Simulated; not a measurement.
Ti4O8F: geometry relaxation (part 1 of 4)

Ti4O8F (slab, 13 atoms in the cell), computed with DFT PBEsol, scalar-relativistic, plane waves, PAW, spin-polarised.

The structure derives from an entry of the Crystallography Open Database. The input holds or restrains some coordinates. Forces given for the steps count only the free coordinates. It belongs to a series of runs on one base structure; here: F put at a top O site. Figures and captions count atoms from 1; the log counts them from 0 in places.

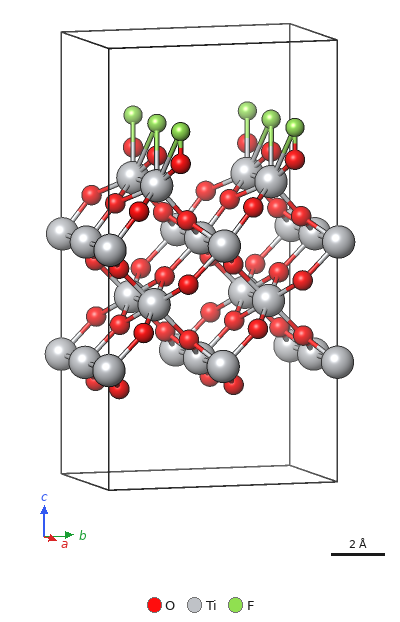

Figure 1. The input geometry (ball-and-stick view of the 2 × 2 repeat of the cell, with the vacuum cut short, seen slightly off an axis). An atom can appear more than once, as a periodic image.

**Input file**
```yaml
crystal:
  lattice:
    - [2.9389940238, 0.0, 0.0]
    - [0.0, 4.5912476139, 0.0]
    - [0.0, 0.0, 27.6826117198]
  atoms:
    - { symbol: O, position: [0.5, 0.1955612559, 0.3070519533] }
    - { symbol: Ti, position: [0.0, 0.0, 0.3394863984] }
    - { symbol: O, position: [0.5, 0.8044387441, 0.3719208434] }
    - { symbol: O, position: [0.0, 0.3044387441, 0.3899785149] }
    - { symbol: Ti, position: [0.5, 0.5, 0.42241296] }
    - { symbol: O, position: [0.0, 0.6955612559, 0.454847405] }
    - { symbol: O, position: [0.5, 0.1927912846, 0.4742703105] }
    - { symbol: Ti, position: [0.0, 0.0103974764, 0.5065547088] }
    - { symbol: O, position: [0.5, 0.7861443032, 0.5378826597] }
    - { symbol: O, position: [0.0, 0.2639902788, 0.5588351083] }
    - { symbol: Ti, position: [0.5, 0.5218187126, 0.5874381582] }
    - { symbol: O, position: [0.0, 0.6278350139, 0.6229972303] }
    - { symbol: F, position: [0.0, 0.6278350139, 0.6677906917], spin: 1.0 }
basis:
  ecutwfc: 420
kpoints:
  mp_grid: { grid: [9, 6, 1] }
hamiltonian:
  xc: pbesol
scf:
  occupations: { method: gaussian, width: 0.05 }
output:
  forces: true
  eigenvalues: true
  populations: true
  write_density: true
  write_potential: true
  elf: true
  volumetric_format: npy
magnetization:
  spin_polarized: true
relax:
  adjacent_minimum: "off"
  f_tol: 0.03
  max_steps: 70
  constraints: [{ sites: [0, 1, 2, 3, 4, 5] }]
efield:
  axis: 3
  dipole_correction: true
  ramp_width: 0.04
```

Hardware: 2 threads of Intel Xeon @ 2.50GHz (Skylake/Cascade Lake), 189 GiB of memory available, shared host.

Command:
```bash
dft run input.yaml --threads 2 --pin off --max-ram 5120MiB --backend cpu --events-out ev --progress --plain --runs-dir out
```

**Output**
```
Engine: dft, x86_64-unknown-linux-gnu
Pseudopotentials: kind: paw
Pseudopotential: O, paw, valence charge 6, recommended cutoff 420 eV (normal), O.paw
Pseudopotential: Ti, paw, valence charge 12, recommended cutoff 420 eV (normal), Ti.paw
Pseudopotential: F, paw, valence charge 7, recommended cutoff 420 eV (normal), F.paw
Functional definition: PBEsol
  exchange = pbesol_x
  correlation = pbesol_c
Crystal: 13 atoms, lattice volume = 373.539 Å³
Basis set: ecut = 420 eV, 7235 PW (Γ), exchange–correlation on 40×64×384 points (8 copies of the dense FFT grid, shifted against one another)
Bands: 65, of which v1, the nominal top of the filled ones, is band 52 counted from 1 (51 counted from 0)
Symmetry: 2 space group operations
k-points: 20 of 54 (time reversal used)
Non-local potential: O, projectors of the file, l = 0: 2, l = 1: 2, l = 2: 1
Non-local potential: Ti, projectors of the file, l = 0: 3, l = 1: 2, l = 2: 3, l = 3: 1
Non-local potential: F, projectors of the file, l = 0: 2, l = 1: 2, l = 2: 1
PAW form: soft (Blöchl's): semilocal exchange-correlation on the pseudo side does not see the compensation charge
PAW frozen core: O, regenerated for the run's functional, and the local potential with it (the file was generated under x = pbe(κ = 0.804, μ = 0.2195149727645171), c = pbe(β = 0.06672455060314922))
PAW frozen core: Ti, regenerated for the run's functional, and the local potential with it (the file was generated under x = pbe(κ = 0.804, μ = 0.2195149727645171), c = pbe(β = 0.06672455060314922))
PAW frozen core: F, regenerated for the run's functional, and the local potential with it (the file was generated under x = pbe(κ = 0.804, μ = 0.2195149727645171), c = pbe(β = 0.06672455060314922))
PAW one-centre angular grid: O, 110 points (default); XC on 64 Gauss nodes
PAW one-centre angular grid: Ti, 590 points (default); XC on 64 Gauss nodes
PAW one-centre angular grid: F, 110 points (default); XC on 64 Gauss nodes
Initial density: superposition of atomic densities (neutral atoms: chi_scale 0, normalization atom)
Starting moments: Σ|m| = 1 μB on 1 of 13 sites
Initial wavefunctions: pseudopotential atomic-orbital guess
Functional: x = pbesol(κ = 0.804, μ = 0.12345679012345678), c = pbesol(β = 0.046)
SCF iter   1: F=—  HF=-15207.520632 eV  |F-HF|=—  |Δ(HF+E_count)|=         —  Δρ=6.74e-2 (↑6.74e-2 ↓6.69e-2)  dr2=6.76e1  dr2_m=9.06e-1  M=0.158 μB ∫|m|=0.342 μB  β_m=0.36  ethr=3.10e-3  p=-0.000 e·Å  D=-7.26e-7 V/Å  ΔV_dip=0.00 eV  dr2_dipole=6.97e-1  V_vac-E_F(+/−)=6.17/6.17 eV  ⟨swp⟩=7.5  Hψ=11553  notcnv=0
Mixer restart at iter 1: flushing history
efield: sawtooth ramp at fractional position 0.9674 (placed from the atoms, in the widest stretch of the axis that holds none; the zero of the levels goes with the place), width 0.0400; the density the first Hamiltonian is built on has a dipole p = -0.000 e·Å; the dipole correction subtracts the counter field D = -7.26e-7 V/Å, which shifts the + side's vacuum level by +0.00 eV against the − side's; the planar-averaged density in the ramp window peaks in size at 2.0e-6 e/Å³
preconditioner: auto → LDOS  [metal: Δε(μ)=0.019 eV  Ē_g=12.450 eV  σ=0.050 eV  W_gap=0.20  n_scr=58 (ndim 8)  ℏωp=16.0 eV  f_vac=0.582  D(μ)=2.96/eV (n_scr^D=10)]
spin=Collinear: LDOS preconditioning applied to the charge; magnetization (m = ρ↑ − ρ↓) channel mixes plain (no charge-response kernel on spin).
SCF iter   2: F=—  HF=-15193.479365 eV  |F-HF|=—  |Δ(HF+E_count)|=    1.40e1  Δρ=3.12e-2 (↑3.12e-2 ↓2.89e-2)  dr2=1.44e1  dr2_m=4.44e-1  M=0.206 μB ∫|m|=0.334 μB  β_m=0.33  ethr=3.10e-3  p=0.106 e·Å  D=5.14e-2 V/Å  ΔV_dip=-1.42 eV  dr2_dipole=6.53e-1  V_vac-E_F(+/−)=5.66/7.08 eV  ⟨swp⟩=4.0  Hψ=6703  notcnv=0  defer=248
density mixer auto → msr1: a metal under ldos (density of states about μ 1.15 of a free-electron gas's, 58 screened modes)
SCF iter   3: F=—  HF=-15192.065294 eV  |F-HF|=—  |Δ(HF+E_count)|=    1.41e0  Δρ=1.97e-2 (↑1.97e-2 ↓1.57e-2)  dr2=4.22e0  dr2_m=2.32e-1  M=0.232 μB ∫|m|=0.341 μB  β_m=0.37  ethr=3.10e-3  p=0.035 e·Å  D=1.68e-2 V/Å  ΔV_dip=-0.47 eV  dr2_dipole=7.66e-1  V_vac-E_F(+/−)=5.39/5.86 eV  ⟨swp⟩=2.4  Hψ=4463  notcnv=0  defer=233
SCF iter   4: F=—  HF=-15191.679344 eV  |F-HF|=—  |Δ(HF+E_count)|=   3.86e-1  Δρ=1.33e-2 (↑1.33e-2 ↓1.02e-2)  dr2=2.18e0  dr2_m=7.81e-2  M=0.251 μB ∫|m|=0.326 μB  β_m=0.42  ethr=3.10e-3  p=0.063 e·Å  D=3.06e-2 V/Å  ΔV_dip=-0.85 eV  dr2_dipole=3.45e-1  V_vac-E_F(+/−)=4.99/5.84 eV  ⟨swp⟩=2.0  Hψ=4355  notcnv=0  defer=231
SCF iter   5: F=—  HF=-15191.538775 eV  |F-HF|=—  |Δ(HF+E_count)|=   1.41e-1  Δρ=5.50e-3 (↑5.50e-3 ↓3.96e-3)  dr2=4.38e-1  dr2_m=1.32e-2  M=0.184 μB ∫|m|=0.259 μB  β_m=0.43  ethr=2.12e-3  p=0.054 e·Å  D=2.63e-2 V/Å  ΔV_dip=-0.73 eV  dr2_dipole=1.42e-1  V_vac-E_F(+/−)=4.49/5.22 eV  ⟨swp⟩=2.0  Hψ=3460  notcnv=0  defer=232
SCF iter   6: F=—  HF=-15191.530855 eV  |F-HF|=—  |Δ(HF+E_count)|=   7.92e-3  Δρ=2.29e-3 (↑2.15e-3 ↓2.29e-3)  dr2=8.45e-2  dr2_m=3.01e-3  M=0.132 μB ∫|m|=0.199 μB  β_m=0.48  ethr=4.25e-4  p=0.081 e·Å  D=3.93e-2 V/Å  ΔV_dip=-1.09 eV  dr2_dipole=1.76e-2  V_vac-E_F(+/−)=4.11/5.20 eV  ⟨swp⟩=2.0  Hψ=3784  notcnv=0  defer=234
SCF iter   7: F=—  HF=-15191.561484 eV  |F-HF|=—  |Δ(HF+E_count)|=         —  Δρ=1.47e-3 (↑1.26e-3 ↓1.47e-3)  dr2=3.15e-2  dr2_m=1.05e-3  M=0.114 μB ∫|m|=0.164 μB  β_m=0.48  ethr=8.20e-5  p=0.102 e·Å  D=4.92e-2 V/Å  ΔV_dip=-1.36 eV  dr2_dipole=3.59e-3  V_vac-E_F(+/−)=3.94/5.31 eV  ⟨swp⟩=2.4  Hψ=4173  notcnv=0  defer=236
SCF iter   8: F=—  HF=-15191.564853 eV  |F-HF|=—  |Δ(HF+E_count)|=   3.37e-3  Δρ=6.75e-4 (↑6.47e-4 ↓6.75e-4)  dr2=6.87e-3  dr2_m=2.44e-4  M=0.111 μB ∫|m|=0.150 μB  β_m=0.46  ethr=3.06e-5  p=0.114 e·Å  D=5.54e-2 V/Å  ΔV_dip=-1.53 eV  dr2_dipole=3.67e-4  V_vac-E_F(+/−)=3.89/5.42 eV  ⟨swp⟩=2.5  Hψ=3845  notcnv=0  defer=237
SCF iter   9: F=—  HF=-15191.564561 eV  |F-HF|=—  |Δ(HF+E_count)|=   2.92e-4  Δρ=4.27e-4 (↑4.17e-4 ↓4.27e-4)  dr2=1.71e-3  dr2_m=1.48e-4  M=0.111 μB ∫|m|=0.145 μB  β_m=0.43  ethr=6.67e-6  p=0.119 e·Å  D=5.75e-2 V/Å  ΔV_dip=-1.59 eV  dr2_dipole=4.17e-7  V_vac-E_F(+/−)=3.88/5.47 eV  ⟨swp⟩=2.1  Hψ=4183  notcnv=0  defer=237
SCF iter  10: F=—  HF=-15191.564663 eV  |F-HF|=—  |Δ(HF+E_count)|=   1.03e-4  Δρ=2.12e-4 (↑1.84e-4 ↓2.12e-4)  dr2=5.25e-4  dr2_m=6.59e-5  M=0.111 μB ∫|m|=0.141 μB  β_m=0.40  ethr=1.66e-6  p=0.118 e·Å  D=5.70e-2 V/Å  ΔV_dip=-1.58 eV  dr2_dipole=1.34e-5  V_vac-E_F(+/−)=3.88/5.46 eV  ⟨swp⟩=2.0  Hψ=3864  notcnv=0  defer=236
SCF iter  11: F=—  HF=-15191.564697 eV  |F-HF|=—  |Δ(HF+E_count)|=   3.33e-5  Δρ=1.08e-4 (↑9.86e-5 ↓1.08e-4)  dr2=3.36e-5  dr2_m=2.44e-5  M=0.110 μB ∫|m|=0.138 μB  β_m=0.46  ethr=5.10e-7  p=0.119 e·Å  D=5.78e-2 V/Å  ΔV_dip=-1.60 eV  dr2_dipole=3.10e-7  V_vac-E_F(+/−)=3.87/5.48 eV  ⟨swp⟩=2.0  Hψ=3619  notcnv=0  defer=237
SCF iter  12: F=—  HF=-15191.564748 eV  |F-HF|=—  |Δ(HF+E_count)|=   5.16e-5  Δρ=6.86e-5 (↑5.82e-5 ↓6.86e-5)  dr2=3.47e-5  dr2_m=6.64e-6  M=0.110 μB ∫|m|=0.135 μB  β_m=0.43  ethr=3.26e-8  p=0.119 e·Å  D=5.78e-2 V/Å  ΔV_dip=-1.60 eV  dr2_dipole=1.40e-7  V_vac-E_F(+/−)=3.88/5.47 eV  ⟨swp⟩=3.0  Hψ=4387  notcnv=0  defer=237
SCF iter  13: F=—  HF=-15191.564756 eV  |F-HF|=—  |Δ(HF+E_count)|=   7.32e-6  Δρ=3.76e-5 (↑3.76e-5 ↓3.49e-5)  dr2=1.71e-5  dr2_m=1.86e-6  M=0.110 μB ∫|m|=0.134 μB  β_m=0.38  ethr=3.26e-8  p=0.119 e·Å  D=5.76e-2 V/Å  ΔV_dip=-1.60 eV  dr2_dipole=1.36e-6  V_vac-E_F(+/−)=3.88/5.47 eV  ⟨swp⟩=2.0  Hψ=3844  notcnv=0  defer=237
SCF iter  14: F=—  HF=-15191.564758 eV  |F-HF|=—  |Δ(HF+E_count)|=   1.91e-6  Δρ=1.83e-5 (↑1.83e-5 ↓1.72e-5)  dr2=2.19e-6  dr2_m=5.07e-7  M=0.110 μB ∫|m|=0.133 μB  β_m=0.37  ethr=1.66e-8  p=0.119 e·Å  D=5.78e-2 V/Å  ΔV_dip=-1.60 eV  dr2_dipole=2.18e-8  V_vac-E_F(+/−)=3.88/5.48 eV  ⟨swp⟩=2.0  Hψ=3367  notcnv=0  defer=237
SCF iter  15: F=—  HF=-15191.564759 eV  |F-HF|=—  |Δ(HF+E_count)|=   1.82e-6  Δρ=1.06e-5 (↑1.06e-5 ↓9.20e-6)  dr2=4.46e-7  dr2_m=1.64e-7  M=0.110 μB ∫|m|=0.133 μB  β_m=0.42  ethr=2.13e-9  p=0.119 e·Å  D=5.77e-2 V/Å  ΔV_dip=-1.60 eV  dr2_dipole=1.43e-8  V_vac-E_F(+/−)=3.88/5.47 eV  ⟨swp⟩=2.0  Hψ=3831  notcnv=0  defer=237
SCF iter  16: F=—  HF=-15191.564761 eV  |F-HF|=—  |Δ(HF+E_count)|=   1.45e-6  Δρ=5.44e-6 (↑5.44e-6 ↓5.08e-6)  dr2=1.97e-7  dr2_m=4.42e-8  M=0.110 μB ∫|m|=0.133 μB  β_m=0.44  ethr=4.33e-10  p=0.119 e·Å  D=5.77e-2 V/Å  ΔV_dip=-1.60 eV  dr2_dipole=6.43e-9  V_vac-E_F(+/−)=3.88/5.47 eV  ⟨swp⟩=19.7  Hψ=23052  notcnv=0
SCF iter  17: F=-15191.564762 eV  HF=-15191.564761 eV  |F-HF|=2.43e-7  |Δ(HF+E_count)|=   5.05e-7  Δρ=3.94e-6 (↑3.94e-6 ↓2.98e-6)  dr2=1.65e-7  dr2_m=1.09e-8  M=0.110 μB ∫|m|=0.133 μB  ethr=1.91e-10  p=0.119 e·Å  D=5.78e-2 V/Å  ΔV_dip=-1.60 eV  dr2_dipole=5.53e-9  V_vac-E_F(+/−)=3.88/5.48 eV  ⟨swp⟩=10.2  Hψ=16481  notcnv=0
SCF 1 converged in 17 iterations: F = -15191.564762 eV  dr2 = 1.65e-7
  greatest PAW one-centre occupation: 0.999 electrons in one spin orbital (limit 2), on the Ti atom at site 4 (counted from 0), in its partial waves of l = 0
relax step   1: F+E_penalty+E_count = -15191.56476158 eV  Δ(F+E_penalty+E_count) = +0.000e0 eV  max|allowed force component| = 1.255e1 eV/Å  Δτ_max = 0.0000 Å  (17 SCF iters, dr2 threshold 2.25e-5 eV, accepted)
Initial density: handed on by an earlier stage of this run
Starting moments: Σ|m| = 1 μB on 1 of 13 sites; this step starts from the density that it was given
Initial wavefunctions: those handed on with the density
iter 1 solved again at ethr=1.54e-3 eV; its pass at ethr=3.10e-3 eV (dr2=1.59e0 eV) is discarded
```
